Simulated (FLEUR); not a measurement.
# Magnetic state of NdAl from several starts, part 2 of 3

Wanted: the moments of NdAl and the energy of each order that was tried.

FLEUR MaX-R8.1; PBE with U = 6.7 eV, J = 0.7 eV on Nd f; all-electron FLAPW, Dirac cores, scalar-relativistic bands.

So far, largest spin moment in the muffin-tin sphere (μB): step 2 (start 1: ferro +) 3.04.

**3. Run 2 (antiferro q=(0,1/2,1/2) +-)**

Reversing part of the moments tests the sign of the couplings between them.

The cell is doubled to 4 atoms to hold this order. The mesh is halved along the doubled vector, so that both cells sample the same points. The k list default-1 (kpts.xml, not shown) is a Γ-centred 6×3×6 mesh.

inp.xml

```
<?xml version="1.0" encoding="UTF-8" standalone="no"?>
<fleurInput fleurInputVersion="0.39">
   <comment>
      NdAl
   </comment>
   <calculationSetup>
      <cutoffs Kmax="3.6" Gmax="10.8" GmaxXC="10.8" numbands="0"/>
      <scfLoop itmax="130" minDistance="0.0001" maxIterBroyd="15" imix="Anderson" alpha="0.05" precondParam="0.0" spinf="2.0" sdNocoIR="T"/>
      <coreElectrons ctail="T" frcor="F" kcrel="0" coretail_lmax="0"/>
      <xcFunctional name="pbe" relativisticCorrections="F"/>
      <magnetism jspins="2"/>
      <soc l_soc="F" theta="0.0" phi="0.0" spav="F"/>
      <expertModes spex="0" secvar="F"/>
      <geometryOptimization l_f="F" forcealpha="1.0" forcemix="BFGS" epsdisp="0.00001" epsforce="0.00001"/>
      <ldaU l_linMix="F" mixParam="0.05" spinf="1.0"/>
   </calculationSetup>
   <cell>
      <bzIntegration valenceElectrons="34.0" mode="hist" fermiSmearingEnergy="0.00183747">
         <kPointListSelection listName="default-1"/>
         <xi:include xmlns:xi="http://www.w3.org/2001/XInclude" href="kpts.xml"> </xi:include>
      </bzIntegration>
      <xi:include xmlns:xi="http://www.w3.org/2001/XInclude" href="sym.xml"> </xi:include>
      <bulkLattice scale="1.0">
         <bravaisMatrix>
            <row-1>    7.0486784447580000     0.0000000000000000     0.0000000000000000</row-1>
            <row-2>    0.0000000000000000    14.0973568895160000     0.0000000000000000</row-2>
            <row-3>    0.0000000000000000     7.0486784447580000     7.0486784447580000</row-3>
         </bravaisMatrix>
      </bulkLattice>
   </cell>
   <atomSpecies>
      <species name="Neodymium 3.001" element="Nd" atomicNumber="60">
         <mtSphere radius="2.8" gridPoints="925" logIncrement="0.014"/>
         <atomicCutoffs lmax="10" lnonsphr="8"/>
         <electronConfig flipSpins="F">
            <coreConfig>(1s1/2) (2s1/2) (2p1/2) (2p3/2) (3s1/2) (3p1/2) (3p3/2) (4s1/2) (3d3/2) (3d5/2) (4p1/2) (4p3/2) (4d3/2) (4d5/2)</coreConfig>
            <valenceConfig>(5s1/2) (5p1/2) (5p3/2) (6s1/2) (4f5/2) (4f7/2)</valenceConfig>
            <stateOccupation state="(4f5/2)" spinUp="1.2147857142857" spinDown="0.4995"/>
            <stateOccupation state="(4f7/2)" spinUp="2.2857142857143" spinDown="0.0"/>
         </electronConfig>
         <energyParameters s="6" p="6" d="5" f="4"/>
         <ldaU l="3" U="6.7" J="0.7" l_amf="F"/>
         <lo type="SCLO" l="0" n="5" eDeriv="0"/>
         <lo type="SCLO" l="1" n="5" eDeriv="0"/>
      </species>
      <species name="Neodymium -3.001" element="Nd" atomicNumber="60">
         <mtSphere radius="2.8" gridPoints="925" logIncrement="0.014"/>
         <atomicCutoffs lmax="10" lnonsphr="8"/>
         <electronConfig flipSpins="F">
            <coreConfig>(1s1/2) (2s1/2) (2p1/2) (2p3/2) (3s1/2) (3p1/2) (3p3/2) (4s1/2) (3d3/2) (3d5/2) (4p1/2) (4p3/2) (4d3/2) (4d5/2)</coreConfig>
            <valenceConfig>(5s1/2) (5p1/2) (5p3/2) (6s1/2) (4f5/2) (4f7/2)</valenceConfig>
            <stateOccupation state="(4f5/2)" spinUp="0.4995" spinDown="1.2147857142857"/>
            <stateOccupation state="(4f7/2)" spinUp="0.0" spinDown="2.2857142857143"/>
         </electronConfig>
         <energyParameters s="6" p="6" d="5" f="4"/>
         <ldaU l="3" U="6.7" J="0.7" l_amf="F"/>
         <lo type="SCLO" l="0" n="5" eDeriv="0"/>
         <lo type="SCLO" l="1" n="5" eDeriv="0"/>
      </species>
      <species name="Aluminum (Al)" element="Al" atomicNumber="13">
         <mtSphere radius="2.8" gridPoints="925" logIncrement="0.013"/>
         <atomicCutoffs lmax="10" lnonsphr="8"/>
         <electronConfig flipSpins="F">
            <coreConfig>(1s1/2) (2s1/2) (2p1/2) (2p3/2)</coreConfig>
            <valenceConfig>(3s1/2) (3p1/2) (3p3/2)</valenceConfig>
            <stateOccupation state="(3p1/2)" spinUp="0.166667" spinDown="0.166667"/>
            <stateOccupation state="(3p3/2)" spinUp="0.333333" spinDown="0.333333"/>
         </electronConfig>
         <energyParameters s="3" p="3" d="3" f="4"/>
      </species>
   </atomSpecies>
   <atomGroups>
      <atomGroup species="Neodymium 3.001">
         <relPos label="                   1">1.000/2.000 .0000000000 1.000/2.000</relPos>
         <force calculate="T" relaxXYZ="TTT"/>
      </atomGroup>
      <atomGroup species="Neodymium -3.001">
         <relPos label="                   2">1.000/2.000 1.000/2.000 1.000/2.000</relPos>
         <force calculate="T" relaxXYZ="TTT"/>
      </atomGroup>
      <atomGroup species="Aluminum (Al)">
         <relPos label="                   3">.0000000000 .0000000000 .0000000000</relPos>
         <relPos label="                   4">.0000000000 1.000/2.000 .0000000000</relPos>
         <force calculate="T" relaxXYZ="TTT"/>
      </atomGroup>
   </atomGroups>
   <output dos="F" band="F" slice="F">
      <bandDOS minEnergy="-.5*Htr" maxEnergy="0.5*Htr" sigma="0.015" storeEVData="T"/>
      <plotting iplot="0" polar="F">
         <plot TwoD="T" vec1="  1.0  0.0  0.0" vec2="  0.0  1.0  0.0" vec3="  0.0  0.0  1.0" zero="  0.0  0.0  0.0" file="plot"/>
      </plotting>
      <moessbauerParams electricFieldGradient="F" isomerShift="F" coreHyperfine="F" valenceHyperfine="F"/>
   </output>
</fleurInput>
```

crystal.txt

```
NdAl
&input film=F cartesian=F /
3.73000000000  0.00000000000  0.00000000000
0.00000000000  7.46000000000  0.00000000000
0.00000000000  3.73000000000  3.73000000000
1.8897261246
1.0 1.0 1.0

4
60 0.50000000000  0.00000000000  0.50000000000 : 3.001
60 0.50000000000  0.50000000000  0.50000000000 : -3.001
13 0.00000000000  0.00000000000  0.00000000000
13 0.00000000000  0.50000000000  0.00000000000

&kpt div1=6 div2=3 div3=6 gamma=T /
```

Started as:

```
OMP_NUM_THREADS=1 inpgen -f crystal.txt > inpgen.log  # inp.xml is then edited as shown
OMP_NUM_THREADS=1 mpirun -n 4 fleur_MPI > fleur.log
```

What it wrote:

```text
[banner, memory and clock lines left out]
Welcome to FLEUR        (www.flapw.de)
      MaX-Release 8.1          (www.max-centre.eu)

 ========== k-point set info ==========
 Selected k-point list: default-1
 k-point list type: mesh
 6 x 3 x 6
 Number of k points: 32

 ------------Calculation Setup---------------------------
 Number of PE/node        :            4
 Number of OMP-threads    :            1
 k-points in parallel     :            4
 pe's per k-point         :            1
 No of k-point loops      :            8
 Eigenvalue solver        :       lapack
 Number of basis functions:          600
 Approximate size of matrices (H+S) per k-point:         0.005 GB
 Iteration:     1   Distance:      32.82733386 me/bohr^3
 Iteration:     2   Distance:      30.80622204 me/bohr^3
 Iteration:     3   Distance:      23.92864404 me/bohr^3
 Iteration:     4   Distance:      49.30129297 me/bohr^3
 Iteration:     5   Distance:      49.77671319 me/bohr^3
 Iteration:     6   Distance:      32.56946461 me/bohr^3
 Iteration:     7   Distance:      27.59472708 me/bohr^3
 Iteration:     8   Distance:       2.09399593 me/bohr^3
 Iteration:     9   Distance:       2.62625435 me/bohr^3
 Iteration:    10   Distance:       2.58039490 me/bohr^3
 Iteration:    11   Distance:       2.69157748 me/bohr^3
 Iteration:    12   Distance:       2.48726791 me/bohr^3
 Iteration:    13   Distance:       2.17059409 me/bohr^3
 Iteration:    14   Distance:       1.79070998 me/bohr^3
 Iteration:    15   Distance:       1.56893697 me/bohr^3
 Iteration:    16   Distance:       1.44414078 me/bohr^3
 Iteration:    17   Distance:       1.14481268 me/bohr^3
 Iteration:    18   Distance:       0.17652082 me/bohr^3
 Iteration:    19   Distance:       0.16826522 me/bohr^3
 Iteration:    20   Distance:       0.09874444 me/bohr^3
 Iteration:    21   Distance:       0.01848260 me/bohr^3
 Iteration:    22   Distance:       0.01361765 me/bohr^3
 Iteration:    23   Distance:       0.00394830 me/bohr^3
 Iteration:    24   Distance:       0.00092796 me/bohr^3
 Iteration:    25   Distance:       0.00081919 me/bohr^3
 Iteration:    26   Distance:       0.00035635 me/bohr^3
 Iteration:    27   Distance:       0.00008161 me/bohr^3

 ********************************************************************
 Run finished successfully
 Stop message:
   all done
 ********************************************************************

--- out.xml (last complete iteration) ---
<iteration numberForCurrentRun="   27" overallNumber="   27">
         [... left out ...]
         <bandgap value="0.0163635215" units="eV"/>
         <sumValenceSingleParticleEnergies value="-5.8578086225" units="Htr"/>
         <FermiEnergy value="0.3075579712" units="Htr"/>
         <valenceDensity>
            <mtCharges spin="1">
               <mtCharge atomType="1" total="7.4604506" s="1.0585351" p="2.9142615" d="0.5078796" f="2.9791784"/>
               <mtCharge atomType="2" total="4.3766039" s="1.0531176" p="2.8982159" d="0.4026497" f="0.0220089"/>
               <mtCharge atomType="3" total="1.1271504" s="0.5362296" p="0.5327176" d="0.0511591" f="0.0052033"/>
            </mtCharges>
            <mtCharges spin="2">
               <mtCharge atomType="1" total="4.3766038" s="1.0531176" p="2.8982159" d="0.4026497" f="0.0220089"/>
               <mtCharge atomType="2" total="7.4604511" s="1.0585351" p="2.9142614" d="0.5078801" f="2.9791784"/>
               <mtCharge atomType="3" total="1.1271503" s="0.5362296" p="0.5327174" d="0.0511591" f="0.0052034"/>
            </mtCharges>
            <spinDependentCharge spin="1" total="16.9999997" interstitial="2.9086444" mtSpheres="14.0913553"/>
            <spinDependentCharge spin="2" total="17.0000003" interstitial="2.9086448" mtSpheres="14.0913555"/>
            <totalCharge value="34.0000000000"/>
         </valenceDensity>
         [... left out ...]
         <magneticMomentsInMTSpheres units="muBohr">
            <globalMagMoment atomType="1" vec="0.00000   0.00000   3.08385"/>
            <localMagMoment atomType="1" vec="0.00000   0.00000   3.08385"/>
            <globalMagMoment atomType="2" vec="0.00000   0.00000  -3.08385"/>
            <localMagMoment atomType="2" vec="0.00000   0.00000  -3.08385"/>
            <globalMagMoment atomType="3" vec="0.00000   0.00000   0.00000"/>
            <localMagMoment atomType="3" vec="0.00000   0.00000   0.00000"/>
         </magneticMomentsInMTSpheres>
         [... left out ...]
         <totalEnergy value="   -19745.8297127118" units="Htr">
            <sumOfEigenvalues value="   -12143.7611870235">
               <coreElectrons value="-12137.9033784009"/>
               <valenceElectrons value="-5.8578086225"/>
            </sumOfEigenvalues>
            <densityCoulombPotentialIntegral value="-32770.6170364670"/>
            <densityEffectivePotentialIntegral value="-33401.7229897061"/>
            <chargeDenXCDenIntegral value="-483.5281606973"/>
            <FockExchangeEnergyValence value="0.0000000000"/>
            <FockExchangeEnergyCore value="0.0000000000"/>
         [... left out ...]
            <dftUCorrection value="-0.7104993851"/>
            <tkbTimesEntropy value="0.0003449840"/>
            <freeEnergy value="-19745.8300576957"/>
            <extrapolationTo0K value="-19745.8298852037"/>
         </totalEnergy>
         [... left out ...]
         <ldaUDensityMatrixConvergence>
            <distance spin="1" distance="0.000003"/>
            <distance spin="2" distance="0.000003"/>
         </ldaUDensityMatrixConvergence>
         <densityConvergence units="me/bohr^3">
            <chargeDensity spin="1" distance="0.0000535116"/>
            <chargeDensity spin="2" distance="0.0000468402"/>
            <overallChargeDensity distance="0.0000587736"/>
            <spinDensity distance="0.0000816129"/>
         </densityConvergence>
      </iteration>
```

Run time: 1.7 min. Hardware: 4 MPI ranks of Intel Xeon Platinum 8259CL at 2.50GHz (Skylake/Cascade Lake), shared host; peak memory 0.44 GiB.

Spin moment in the muffin-tin sphere by atom:

| atom | spin moment in the muffin-tin sphere (μB) |
| --- | --- |
| Nd1 | 3.08 |
| Nd2 | -3.08 |
| Al3 | 0.00 |
| Al4 | 0.00 |

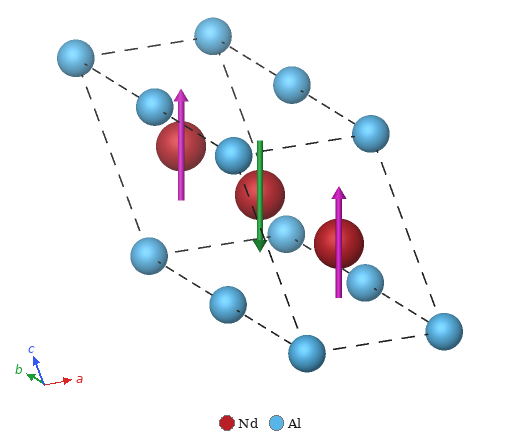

Spin moment in the muffin-tin sphere as arrows, the longest 3.08 μB. Up and down stand for the sign. Arrows give size and sign along the axis of quantisation, drawn up and down the page. The two directions have two colours. Some periodic images of atoms are drawn too.

Numbers from this step:

```yaml
free_energy: -537311.4084 eV
program_s_band_gap_on_this_mesh_in_a_metal_only_a_level_spacing: 0.01636 eV
magnetization: 0 μB
final_state: antiferromagnetic
```

It lies 4.88 meV a seeded atom under the first start, and its largest moment is 3.08 μB against 3.04 μB.

**4. Run 3 (antiferro q=(1/2,1/2,1/2) +-)**

Another pattern of signs weighs the neighbour shells otherwise.

The cell is doubled to 4 atoms to hold this order. The mesh is halved along the doubled vector, so that both cells sample the same points. The k list default-1 (kpts.xml, not shown) is a Γ-centred 3×6×6 mesh.

inp.xml: that of step 3 with these lines changed.

```diff
@@ -24,5 +24,5 @@
          <bravaisMatrix>
-            <row-1>    7.0486784447580000     0.0000000000000000     0.0000000000000000</row-1>
-            <row-2>    0.0000000000000000    14.0973568895160000     0.0000000000000000</row-2>
-            <row-3>    0.0000000000000000     7.0486784447580000     7.0486784447580000</row-3>
+            <row-1>   14.0973568895160000     0.0000000000000000     0.0000000000000000</row-1>
+            <row-2>    7.0486784447580000     7.0486784447580000     0.0000000000000000</row-2>
+            <row-3>    7.0486784447580000     0.0000000000000000     7.0486784447580000</row-3>
          </bravaisMatrix>
@@ -73,3 +73,3 @@
       <atomGroup species="Neodymium 3.001">
-         <relPos label="                   1">1.000/2.000 .0000000000 1.000/2.000</relPos>
+         <relPos label="                   1">1.000/2.000 1.000/2.000 1.000/2.000</relPos>
          <force calculate="T" relaxXYZ="TTT"/>
@@ -77,3 +77,3 @@
       <atomGroup species="Neodymium -3.001">
-         <relPos label="                   2">1.000/2.000 1.000/2.000 1.000/2.000</relPos>
+         <relPos label="                   2">.0000000000 1.000/2.000 1.000/2.000</relPos>
          <force calculate="T" relaxXYZ="TTT"/>
@@ -81,4 +81,4 @@
       <atomGroup species="Aluminum (Al)">
-         <relPos label="                   3">.0000000000 .0000000000 .0000000000</relPos>
-         <relPos label="                   4">.0000000000 1.000/2.000 .0000000000</relPos>
+         <relPos label="                   3">-1.000/4.000 .0000000000 .0000000000</relPos>
+         <relPos label="                   4">1.000/4.000 .0000000000 .0000000000</relPos>
          <force calculate="T" relaxXYZ="TTT"/>
```

crystal.txt

```
NdAl
&input film=F cartesian=F /
7.46000000000  0.00000000000  0.00000000000
3.73000000000  3.73000000000  0.00000000000
3.73000000000  0.00000000000  3.73000000000
1.8897261246
1.0 1.0 1.0

4
60 0.75000000000  0.50000000000  0.50000000000 : 3.001
60 0.25000000000  0.50000000000  0.50000000000 : -3.001
13 0.00000000000  0.00000000000  0.00000000000
13 0.50000000000  0.00000000000  0.00000000000

&kpt div1=3 div2=6 div3=6 gamma=T /
```

What it wrote:

```text
[banner, memory and clock lines left out]
Welcome to FLEUR        (www.flapw.de)
      MaX-Release 8.1          (www.max-centre.eu)

 ========== k-point set info ==========
 Selected k-point list: default-1
 k-point list type: mesh
 3 x 6 x 6
 Number of k points: 20

 [... set-up left out ...]
 Iteration:     1   Distance:      32.83082479 me/bohr^3
 Iteration:     2   Distance:      30.80657720 me/bohr^3
 Iteration:     3   Distance:      23.85835152 me/bohr^3
 Iteration:     4   Distance:      50.08931300 me/bohr^3
 Iteration:     5   Distance:      50.44053788 me/bohr^3
[...]
[... left out ...]
            <freeEnergy value="-19745.8300462481"/>
            <extrapolationTo0K value="-19745.8298631635"/>
         </totalEnergy>
         [... left out ...]
         <ldaUDensityMatrixConvergence>
            <distance spin="1" distance="0.000001"/>
            <distance spin="2" distance="0.000001"/>
         </ldaUDensityMatrixConvergence>
         <densityConvergence units="me/bohr^3">
            <chargeDensity spin="1" distance="0.0000137782"/>
            <chargeDensity spin="2" distance="0.0000137625"/>
            <overallChargeDensity distance="0.0000206435"/>
            <spinDensity distance="0.0000182301"/>
         </densityConvergence>
      </iteration>
```

Wall time 75 s (4 MPI ranks); peak memory 0.38 GiB; 5 min of CPU time.

Spin moment in the muffin-tin sphere by atom:

| atom | spin moment in the muffin-tin sphere (μB) |
| --- | --- |
| Nd1 | 3.07 |
| Nd2 | -3.07 |
| Al3 | 0.00 |
| Al4 | 0.00 |

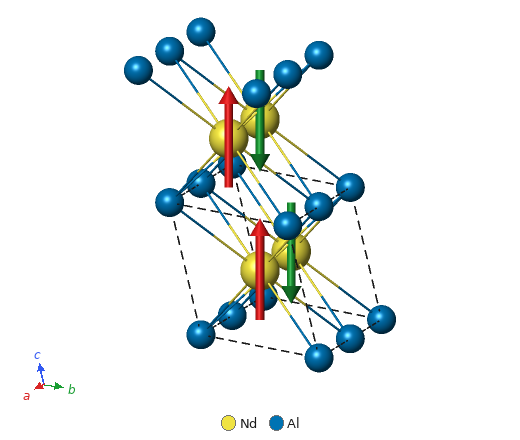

Spin moment in the muffin-tin sphere as arrows, the longest 3.07 μB. Up and down stand for the sign. Arrows give size and sign along the axis of quantisation, drawn up and down the page. The two directions have two colours. Bonds to atoms that aren't drawn are left out. 1×1×2 cells are drawn. Some periodic images of atoms are drawn too.

Numbers from this step:

* free energy: -537311.4081 eV
* program's band gap on this mesh (in a metal only a level spacing): 7.89e-8 eV
* magnetization: 0 μB
* final state: antiferromagnetic

It lies 4.72 meV a seeded atom under the first start, and its largest moment is 3.07 μB against 3.04 μB.

[end of part 2 of 3]

[Logs and program files are shortened in this print: banners, set-up blocks, solver, clock and traceback lines can be left out without a mark of their own.]

[Logs are printed without paths, hosts, clocks, repeated set-up lines and the standing remarks that a program may print on its own settings, such as how far it seeks lower states.]

[Hosts, paths, dates, database ids (printed as entryN), source tags and the programs' standing remarks are cut or masked in the printed files.]

[Where a cell is said to come from a database of computed structures, the database is the Materials Project.]
